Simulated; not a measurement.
**The substitutional impurity P_Al in Al2O3 (R-3c) at charge 0**

Aim: the structure, spin and electronic states of P_Al in Al2O3 (R-3c) with charge 0. The model is a cell of 80 host atoms with 1 Al taken out and 1 P put in.

Calculated with an electronic-structure code; plane-wave PAW DFT, PBEsol; relaxation and single points of a defect supercell.

## (1) Set-up

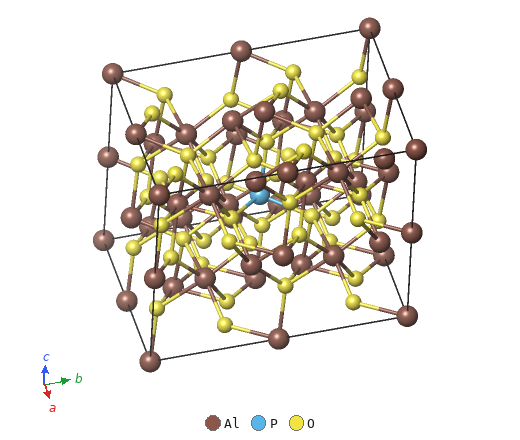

The starting structure, seen slightly off an axis (aluminium brown, phosphorus blue, oxygen yellow). Bonds to atoms that aren't drawn are left out. Some periodic images of atoms are drawn too.

The cell holds 80 atoms: 31 Al, 1 P and 48 O. Cell: a = 10.278 Å, b = 10.278 Å, c = 10.278 Å, α = 55.3°, β = 55.3°, γ = 55.3°. It derives from Al2O3 (space group R-3c). Nearest the centre at fractional (0.426, 0.426, 0.426): P2 at 0.00 Å, O49 at 1.86 Å, O20 at 1.86 Å, O26 at 1.86 Å, O47 at 1.97 Å, O25 at 1.97 Å, O18 at 1.97 Å, Al1 at 2.66 Å.

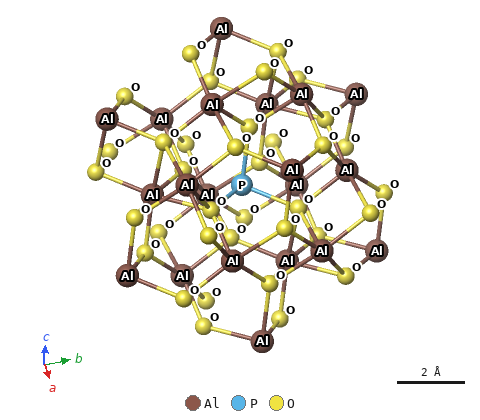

The atoms within 5 Å of the centre.

Structure file:

```xyz
80
Lattice="4.7733 2.7559 8.6752 -4.7733 2.7559 8.6752 0.0000 -5.5117 8.6752" Properties=species:S:1:pos:R:3 pbc="T T T"
Al    0.0000    0.0000    8.4317
P     0.0000    0.0000   11.0876
Al    0.0000    0.0000    1.9253
Al    0.0000    0.0000    4.5811
O     0.9268   -1.3779    5.4220
O     1.6567    0.1137    7.5908
O    -1.6567   -0.1137    5.4220
O     0.7299    1.4916    5.4220
O    -0.7299   -1.4916    7.5908
O    -0.9268    1.3779    7.5908
Al    0.0000   -2.7559   12.7694
Al    0.0000   -2.7559   15.4252
Al    0.0000   -2.7559    6.2629
Al    0.0000   -2.7559    8.9188
O     0.9268   -4.1338    9.7597
O     1.6567   -2.6422   11.9285
O    -1.6567   -2.8696    9.7597
O     0.7299   -1.2642    9.7597
O    -0.7299   -4.2475   11.9285
O    -0.9268   -1.3779   11.9285
Al   -2.3867    1.3779   12.7694
Al   -2.3867    1.3779   15.4252
Al   -2.3867    1.3779    6.2629
Al   -2.3867    1.3779    8.9188
O    -1.4598    0.0000    9.7597
O    -0.7299    1.4916   11.9285
O    -4.0434    1.2642    9.7597
O    -1.6567    2.8696    9.7597
O    -3.1166   -0.1137   11.9285
O    -3.3135    2.7559   11.9285
Al   -2.3867   -1.3779   17.1070
Al   -2.3867   -1.3779   19.7628
Al   -2.3867   -1.3779   10.6005
Al   -2.3867   -1.3779   13.2564
O    -1.4598   -2.7559   14.0973
O    -0.7299   -1.2642   16.2661
O    -4.0434   -1.4916   14.0973
O    -1.6567    0.1137   14.0973
O    -3.1166   -2.8696   16.2661
O    -3.3135    0.0000   16.2661
Al    2.3867    1.3779   12.7694
Al    2.3867    1.3779   15.4252
Al    2.3867    1.3779    6.2629
Al    2.3867    1.3779    8.9188
O     3.3135    0.0000    9.7597
O     4.0434    1.4916   11.9285
O     0.7299    1.2642    9.7597
O     3.1166    2.8696    9.7597
O     1.6567   -0.1137   11.9285
O     1.4598    2.7559   11.9285
Al    2.3867   -1.3779   17.1070
Al    2.3867   -1.3779   19.7628
Al    2.3867   -1.3779   10.6005
Al    2.3867   -1.3779   13.2564
O     3.3135   -2.7559   14.0973
O     4.0434   -1.2642   16.2661
O     0.7299   -1.4916   14.0973
O     3.1166    0.1137   14.0973
O     1.6567   -2.8696   16.2661
O     1.4598    0.0000   16.2661
Al    0.0000    2.7559   17.1070
Al    0.0000    2.7559   19.7628
Al    0.0000    2.7559   10.6005
Al    0.0000    2.7559   13.2564
O     0.9268    1.3779   14.0973
O     1.6567    2.8696   16.2661
O    -1.6567    2.6422   14.0973
O     0.7299    4.2475   14.0973
O    -0.7299    1.2642   16.2661
O    -0.9268    4.1338   16.2661
Al    0.0000    0.0000   21.4446
Al    0.0000    0.0000   24.1004
Al    0.0000    0.0000   14.9382
Al    0.0000    0.0000   17.5940
O     0.9268   -1.3779   18.4349
O     1.6567    0.1137   20.6037
O    -1.6567   -0.1137   18.4349
O     0.7299    1.4916   18.4349
O    -0.7299   -1.4916   20.6037
O    -0.9268    1.3779   20.6037
```

The host's dielectric constants go in as inputs: (3.29, 3.29, 3.26) for the electrons alone, (9.66, 9.66, 11.75) with the ions, from a response run on this crystal (DFPT, PBEsol) at that run's own cell.

The cell's shortest repeat is 9.5 Å.

## (2) Geometry, PBEsol

Random displacements of about 0.05 Å break the site symmetry at the start, so that the relaxation can reach a distorted minimum if there is one. Forces are taken at one point at (¼, ¼, ¼).

Contents of q0.relax/input.yaml:

```yaml
crystal:
  lattice:
    - [2.38665266, 1.37793456, 4.33762254]
    - [-2.38665266, 1.37793456, 4.33762254]
    - [0.0, -2.75586912, 4.33762254]
  atoms:
    - { symbol: Al, position: [0.6479532, 0.6479532, 0.6479532] }
    - { symbol: Al, position: [0.8520468, 0.8520468, 0.8520468] }
    - { symbol: Al, position: [0.1479532, 0.1479532, 0.1479532] }
    - { symbol: Al, position: [0.3520468, 0.3520468, 0.3520468] }
    - { symbol: O, position: [0.44416831, 0.05583169, 0.75] }
    - { symbol: O, position: [0.94416831, 0.25, 0.55583169] }
    - { symbol: O, position: [0.05583169, 0.75, 0.44416831] }
    - { symbol: O, position: [0.75, 0.44416831, 0.05583169] }
    - { symbol: O, position: [0.25, 0.55583169, 0.94416831] }
    - { symbol: O, position: [0.55583169, 0.94416831, 0.25] }
  supercell: [2, 2, 2]
  defects: [{ substitution: { at: 1, symbol: P } }]
basis:
  ecutwfc: 420
  xc_grid: 2
hamiltonian:
  xc: pbesol
  pseudopotentials: { kind: paw, paw: { folder: soft_1 }, xc_functional: pbe }
kpoints:
  mp_grid: { grid: [1, 1, 1], shift: [0.25, 0.25, 0.25] }
scf:
  occupations: { method: fixed }
  max_iter: 80
output:
  forces: true
  charged_corrections: { epsilon: [3.29, 3.29, 3.26], static_epsilon: [9.66, 9.66, 11.75] }
relax:
  f_tol: 0.02
  max_steps: 80
  random_displacement: { amplitude: 0.05, seed: 5971 }
checkpoint:
  write: "../q0.relax.run"
  compress: false
  write_wavefunctions: true
  write_every: 100000
```

Command:

```bash
$ dft run input.yaml --threads 4 --pin off --max-ram 7536MiB --backend cpu --events-out ev --progress --plain --runs-dir out
```

Numbers of over 12 decimals in the logs are rounded to 6 here.

Output:

```text
[... repeated set-up lines and file paths are left out, and long positions are rounded to six places ...]
Engine: dft, aarch64-unknown-linux-gnu
Pseudopotentials: kind: paw
Pseudopotential: Al, paw, valence charge 3, recommended cutoff 420 eV (normal), soft_1/Al.paw
Pseudopotential: P, paw, valence charge 5, recommended cutoff 420 eV (normal), soft_1/P.paw
Pseudopotential: O, paw, valence charge 6, recommended cutoff 420 eV (normal), soft_1/O.paw
Functional definition: PBEsol
  exchange = pbesol_x
  correlation = pbesol_c
Crystal: 80 atoms, lattice volume = 684.717 Å³
Basis set: ecut = 420 eV, 13355 PW (Γ), exchange–correlation on 144×144×144 points (8 copies of the dense FFT grid, shifted against one another)
Bands: 273, of which v1, the nominal top of the filled ones, is band 193 counted from 1 (192 counted from 0)
Symmetry: 1 space group operations
k-points: 1
Non-local potential: Al, projectors of the file, l = 0: 2, l = 1: 2, l = 2: 1
Non-local potential: P, projectors of the file, l = 0: 2, l = 1: 2, l = 2: 1
Non-local potential: O, projectors of the file, l = 0: 2, l = 1: 2, l = 2: 1
PAW form: soft (Blöchl's): semilocal exchange-correlation on the pseudo side does not see the compensation charge
PAW frozen core: Al, regenerated for the run's functional, and the local potential with it (the file was generated under x = pbe(κ = 0.804, μ = 0.219515), c = pbe(β = 0.066725))
PAW frozen core: P, regenerated for the run's functional, and the local potential with it (the file was generated under x = pbe(κ = 0.804, μ = 0.219515), c = pbe(β = 0.066725))
PAW frozen core: O, regenerated for the run's functional, and the local potential with it (the file was generated under x = pbe(κ = 0.804, μ = 0.219515), c = pbe(β = 0.066725))
PAW one-centre angular grid: Al, 110 points (default); XC on 64 Gauss nodes
PAW one-centre angular grid: P, 110 points (default); XC on 64 Gauss nodes
PAW one-centre angular grid: O, 110 points (default); XC on 64 Gauss nodes
Initial density: superposition of atomic densities (chi_scale 0.1, normalization cell, long waves kept (reshape's long-wave potential 0.03 eV rms))
Initial wavefunctions: pseudopotential atomic-orbital guess
Functional: x = pbesol(κ = 0.804, μ = 0.123457), c = pbesol(β = 0.046)
SCF iter   1: F=—  HF=-44062.708624 eV  |F-HF|=—  |Δ(HF+E_count)|=         —  Δρ=1.18e-1  dr2=9.10e1  ethr=3.10e-3  ⟨swp⟩=5.0  Hψ=825  notcnv=0  defer=78
preconditioner: auto → Resta (q_TF=auto, 2.480 Å⁻¹)  ε∞=3.3  [insulator: Δε(μ)=2.063 eV  Ē_g=18.264 eV  n_scr=174 (ndim 8)  ℏωp=27.9 eV  f_vac=0.000  ε∞_Penn≈3.3]
SCF iter   2: F=—  HF=-44038.338141 eV  |F-HF|=—  |Δ(HF+E_count)|=    2.44e1  Δρ=4.15e-2  dr2=5.93e0  ethr=3.10e-3  ⟨swp⟩=3.0  Hψ=481  notcnv=0  defer=77
SCF iter   3: F=—  HF=-44037.064437 eV  |F-HF|=—  |Δ(HF+E_count)|=    1.27e0  Δρ=2.06e-2  dr2=1.66e0  ethr=1.54e-3  ⟨swp⟩=2.0  Hψ=283  notcnv=0  defer=78
SCF iter   4: F=—  HF=-44036.785571 eV  |F-HF|=—  |Δ(HF+E_count)|=   2.79e-1  Δρ=2.22e-3  dr2=2.27e-2  ethr=4.29e-4  ⟨swp⟩=3.0  Hψ=390  notcnv=0  defer=78
SCF iter   5: F=—  HF=-44036.787451 eV  |F-HF|=—  |Δ(HF+E_count)|=   1.88e-3  Δρ=1.09e-3  dr2=5.65e-3  ethr=5.87e-6  ⟨swp⟩=3.0  Hψ=394  notcnv=0  defer=78
SCF iter   6: F=—  HF=-44036.788557 eV  |F-HF|=—  |Δ(HF+E_count)|=   1.11e-3  Δρ=3.66e-4  dr2=7.37e-4  ethr=1.46e-6  ⟨swp⟩=2.0  Hψ=366  notcnv=0  defer=78
SCF iter   7: F=—  HF=-44036.788804 eV  |F-HF|=—  |Δ(HF+E_count)|=   2.47e-4  Δρ=1.68e-4  dr2=1.56e-4  ethr=1.91e-7  ⟨swp⟩=2.0  Hψ=391  notcnv=0  defer=78
SCF iter   8: F=-44036.788807 eV  HF=-44036.788806 eV  |F-HF|=1.86e-6  |Δ(HF+E_count)|=   1.68e-6  Δρ=2.91e-5  dr2=5.58e-6  ethr=2.59e-9  ⟨swp⟩=3.0  Hψ=883  notcnv=0
SCF 1 converged in 8 iterations: F = -44036.788807 eV  dr2 = 5.58e-6
  greatest PAW one-centre occupation: 0.928 electrons in one spin orbital (limit 2), on the P atom at site 1 (counted from 0), in its partial waves of l = 0
relax step   1: F+E_penalty+E_count = -44036.78880747 eV  Δ(F+E_penalty+E_count) = +0.000e0 eV  max|allowed force component| = 2.125e0 eV/Å  Δτ_max = 0.0000 Å  (8 SCF iters, dr2 threshold 1.00e-5 eV, accepted)
[... the SCF cycles and remarks between the steps are left out from here to the last step ...]
relax step   2: F+E_penalty+E_count = -44038.37468460 eV  Δ(F+E_penalty+E_count) = -1.586e0 eV  max|allowed force component| = 1.237e0 eV/Å  Δτ_max = 0.0665 Å  (5 SCF iters, dr2 threshold 1.00e-4 eV, accepted)
relax step   3: F+E_penalty+E_count = -44039.27085895 eV  Δ(F+E_penalty+E_count) = -8.962e-1 eV  max|allowed force component| = 7.070e-1 eV/Å  Δτ_max = 0.1990 Å  (7 SCF iters, dr2 threshold 9.57e-5 eV, accepted)
relax step   4: F+E_penalty+E_count = -44039.37010145 eV  Δ(F+E_penalty+E_count) = -9.924e-2 eV  max|allowed force component| = 2.502e-1 eV/Å  Δτ_max = 0.1159 Å  (6 SCF iters, dr2 threshold 1.00e-4 eV, accepted)
relax step   5: F+E_penalty+E_count = -44039.38982476 eV  Δ(F+E_penalty+E_count) = -1.972e-2 eV  max|allowed force component| = 2.564e-1 eV/Å  Δτ_max = 0.0577 Å  (6 SCF iters, dr2 threshold 7.83e-6 eV, accepted)
relax step   6: F+E_penalty+E_count = -44039.39964721 eV  Δ(F+E_penalty+E_count) = -9.822e-3 eV  max|allowed force component| = 9.792e-2 eV/Å  Δτ_max = 0.0332 Å  (6 SCF iters, dr2 threshold 8.23e-6 eV, accepted)
relax step   7: F+E_penalty+E_count = -44039.40485596 eV  Δ(F+E_penalty+E_count) = -5.209e-3 eV  max|allowed force component| = 6.657e-2 eV/Å  Δτ_max = 0.0243 Å  (6 SCF iters, dr2 threshold 1.40e-6 eV, accepted)
relax step   8: F+E_penalty+E_count = -44039.40740427 eV  Δ(F+E_penalty+E_count) = -2.548e-3 eV  max|allowed force component| = 1.057e-1 eV/Å  Δτ_max = 0.0214 Å  (6 SCF iters, dr2 threshold 6.46e-7 eV, accepted)
relax step   9: F+E_penalty+E_count = -44039.40826501 eV  Δ(F+E_penalty+E_count) = -8.607e-4 eV  max|allowed force component| = 2.735e-2 eV/Å  Δτ_max = 0.0128 Å  (4 SCF iters, dr2 threshold 5.17e-6 eV, accepted)
SCF iter   1: F=—  HF=-44039.408066 eV  |F-HF|=—  |Δ(HF+E_count)|=         —  Δρ=1.48e-4  dr2=1.49e-4  ethr=6.89e-7  ⟨swp⟩=4.0  Hψ=535  notcnv=0  defer=78
SCF iter   2: F=—  HF=-44039.408034 eV  |F-HF|=—  |Δ(HF+E_count)|=   3.14e-5  Δρ=7.32e-5  dr2=3.07e-5  ethr=3.85e-8  ⟨swp⟩=2.0  Hψ=426  notcnv=0  defer=77
SCF iter   3: F=—  HF=-44039.408493 eV  |F-HF|=—  |Δ(HF+E_count)|=   4.59e-4  Δρ=3.27e-5  dr2=6.35e-6  ethr=7.94e-9  ⟨swp⟩=2.0  Hψ=391  notcnv=0  defer=76
SCF iter   4: F=—  HF=-44039.408492 eV  |F-HF|=—  |Δ(HF+E_count)|=   1.46e-6  Δρ=7.60e-6  dr2=2.38e-7  ethr=1.65e-9  ⟨swp⟩=2.0  Hψ=391  notcnv=0  defer=76
SCF iter   5: F=-44039.408491 eV  HF=-44039.408492 eV  |F-HF|=3.26e-8  |Δ(HF+E_count)|=   2.02e-8  Δρ=2.89e-6  dr2=4.21e-8  ethr=2.59e-11  ⟨swp⟩=4.0  Hψ=774  notcnv=0
SCF 10 converged in 5 iterations: F = -44039.408491 eV  dr2 = 4.21e-8
relax step  10: F+E_penalty+E_count = -44039.40849147 eV  Δ(F+E_penalty+E_count) = -2.265e-4 eV  max|allowed force component| = 3.108e-3 eV/Å  Δτ_max = 0.0028 Å  (5 SCF iters, accepted)
NSCF: frozen V_eff on 1 k-points
the band table was solved once a step of the walk had ended and its energy, with any forces and stress, was formed, with the checks that follow a solve (1436 applications of the Hamiltonian). They found nothing against the state; [...]
SCF converged after 5 iterations
Free energy (F): -44039.408491 eV
Harris-Foulkes:  -44039.408492 eV  (|F-HF|=3.26e-8)
Internal energy: -44039.408491 eV  (E = F + TS)
E sigma→0 (E₀):  -44039.408491 eV
Fermi energy:    10.262629 eV
--- Per-component energies (eV) ---
  E_band       = 472.388857
  E_kinetic    = 9141.135139
  E_local      = -15709.198628  (includes V_loc(G=0)·N_el)
  E_nonlocal   = 2854.040244
  E_hartree    = 5931.606469
  E_xc         = -4714.860515
  E_vxc        = -5446.173999  (∫ρ·V_xc dr)
  E_paw        = -22265.945612  (= ΣΔE_a)
  E_vpaw       = -2230.667537  (= ΣTr[D̂ρ^β])
  E_aug_tail   = 0.038020  (compensation charges beyond the density's cutoff)
  E_ewald      = -19278.556837
  E_core_change = 2.333227  (= ΣΔE_core)
  E_smearing   = -0.000000  (= −TS)
  E_closure    = 0.000000  (closes the sum)
  Σ components = -44039.408491   (vs F -44039.408491, Δ=0.00e0)
--- Forces (eV/Å), atoms counted from 1 ---
  atom   1  Al    -0.00265153    -0.00236884     0.00106122
  atom   2  P      0.00077972    -0.00309882    -0.00072604
  [... 15 atoms left out ...]
  atom  18  O     -0.00010225    -0.00048397    -0.00017505
  [... 1 atom left out ...]
  atom  20  O     -0.00269513     0.00250660    -0.00162854
  [... 4 atoms left out ...]
  atom  25  O      0.00222005     0.00310857    -0.00263377
  atom  26  O      0.00068140     0.00033467     0.00181353
  [... 20 atoms left out ...]
  atom  47  O     -0.00208823     0.00207644     0.00298016
  [... 1 atom left out ...]
  atom  49  O     -0.00183828     0.00028861    -0.00145414
  [... 3 atoms left out ...]
  atom  53  Al    -0.00137376     0.00203380     0.00022615
  [... 9 atoms left out ...]
  atom  63  Al    -0.00060192     0.00303582     0.00077666
  [... 17 atoms left out ...]
  max |Σ_I F_I| component: 1.86e-5 eV/Å
--- Band table (eV) ---
  k-point 0: bands = ["-11.7923", "-11.2434", "-10.8587", "-10.8244", [... 265 left out ...] "20.4579", "20.5019", "20.5691", "20.6049"]
--- Relaxed structure (10 steps of the walk, 10 accepted, 0 SCFs on fresh bases) ---
  F+E_penalty+E_count = -44039.40849147 eV   max|allowed force component| = 3.108e-3 eV/Å
  atoms:
    - { symbol: Al, position: [0.325618, 0.331282, 0.317716] }
    - { symbol: P, position: [0.425930, 0.411533, 0.451067] }
    [... 15 atoms left out ...]
    - { symbol: O, position: [0.379369, 0.220745, 0.533207] }
    [... 1 atom left out ...]
    - { symbol: O, position: [0.280660, 0.456320, 0.635732] }
    [... 4 atoms left out ...]
    - { symbol: O, position: [0.201986, 0.529104, 0.376512] }
    - { symbol: O, position: [0.478364, 0.652241, 0.252097] }
    [... 20 atoms left out ...]
    - { symbol: O, position: [0.529876, 0.374908, 0.204376] }
    [... 1 atom left out ...]
    - { symbol: O, position: [0.625932, 0.270113, 0.481407] }
    [... 3 atoms left out ...]
    - { symbol: Al, position: [0.580739, 0.063211, 0.579452] }
    [... 9 atoms left out ...]
    - { symbol: Al, position: [0.571076, 0.572497, 0.079317] }
    [... 17 atoms left out ...]
```

Wall time 81 s (4 threads of Arm Neoverse V1, shared host); peak memory 1.4 GiB.

The steps of the relaxation:

| step | energy less that of the first step (eV) | largest force component (eV/Å) |
| --- | --- | --- |
| 1 | 0.0000 | 2.1250 |
| 2 | -1.5859 | 1.2371 |
| 3 | -2.4821 | 0.7070 |
| 4 | -2.5813 | 0.2501 |
| 5 | -2.6010 | 0.2564 |
| 6 | -2.6108 | 0.0979 |
| 7 | -2.6160 | 0.0666 |
| 8 | -2.6186 | 0.1057 |
| 9 | -2.6195 | 0.0274 |
| 10 | -2.6197 | 0.0031 |

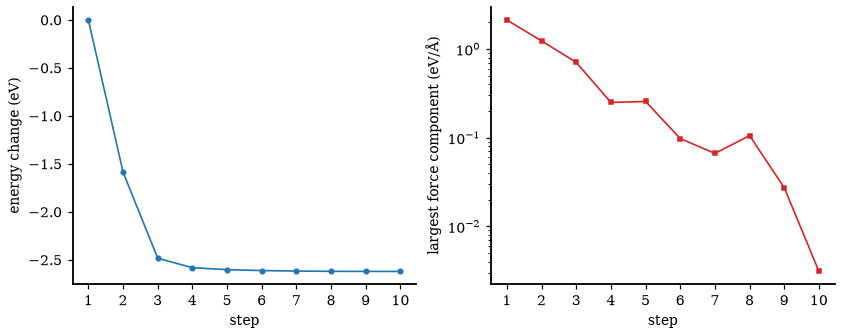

Energy and largest force along the relaxation.

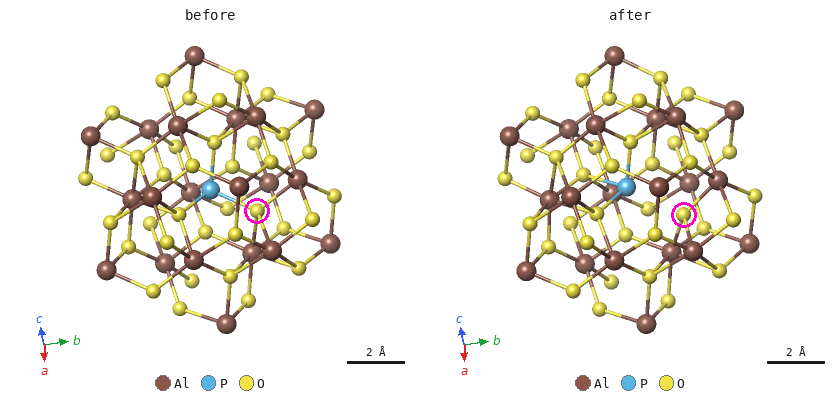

Before and after: the atoms that start within 5 Å of the centre. O26, which moves most, is ringed if it is among them.

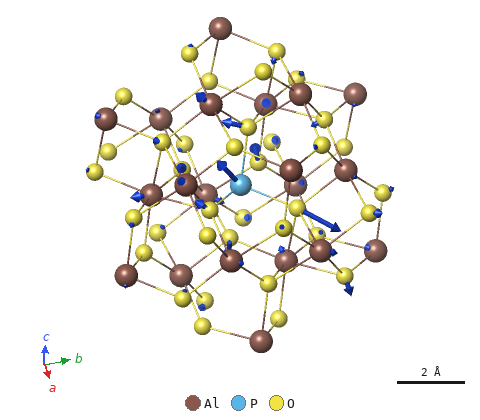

Displacements in the relaxation from the typed sites near the centre, exaggerated, the mean shift taken out; the longest in the cell stands for 0.26 Å.

The atoms that moved most (Å, from the sites as typed, ahead of the random displacement, the mean shift of all atoms taken out):

| atom | dx | dy | dz | length |
| --- | --- | --- | --- | --- |
| O26 | -0.101 | 0.232 | 0.066 | 0.261 |
| P2 | 0.068 | -0.181 | 0.090 | 0.213 |
| O25 | -0.103 | -0.064 | -0.152 | 0.194 |
| O47 | 0.009 | 0.100 | -0.138 | 0.171 |
| O20 | 0.087 | -0.098 | -0.021 | 0.133 |
| Al11 | 0.043 | -0.078 | 0.040 | 0.098 |
| Al53 | 0.083 | -0.044 | 0.012 | 0.094 |
| O79 | 0.021 | 0.085 | -0.015 | 0.088 |

The largest force component ends at 0.0031 eV/Å, within the tolerance of 0.02 eV/Å. The energy fell by 2.62 eV, counted from the randomly displaced start.

Neighbours of P2 at the end:

| atom | distance (Å) |
| --- | --- |
| O20 | 1.741 |
| O49 | 1.803 |
| O18 | 1.874 |
| O26 | 2.259 |
| O25 | 2.266 |
| O47 | 2.293 |
| Al1 | 2.735 |
| Al53 | 2.762 |

(Continued in part 2 of 2.)

[Logs are printed without paths, hosts, clocks, repeated set-up lines and the standing remarks that a program may print on its own settings, such as how far it seeks lower states.]

[Hosts, paths, dates, database ids (printed as entryN), source tags and the programs' standing remarks are cut or masked in the printed files.]

[A defect's name tells the site on which it was built; relaxed atoms can leave that site.]

[For some hosts the program warned that the k-mesh of the response run may be too coarse for force constants and the static dielectric constant; such warnings are not shown here.]
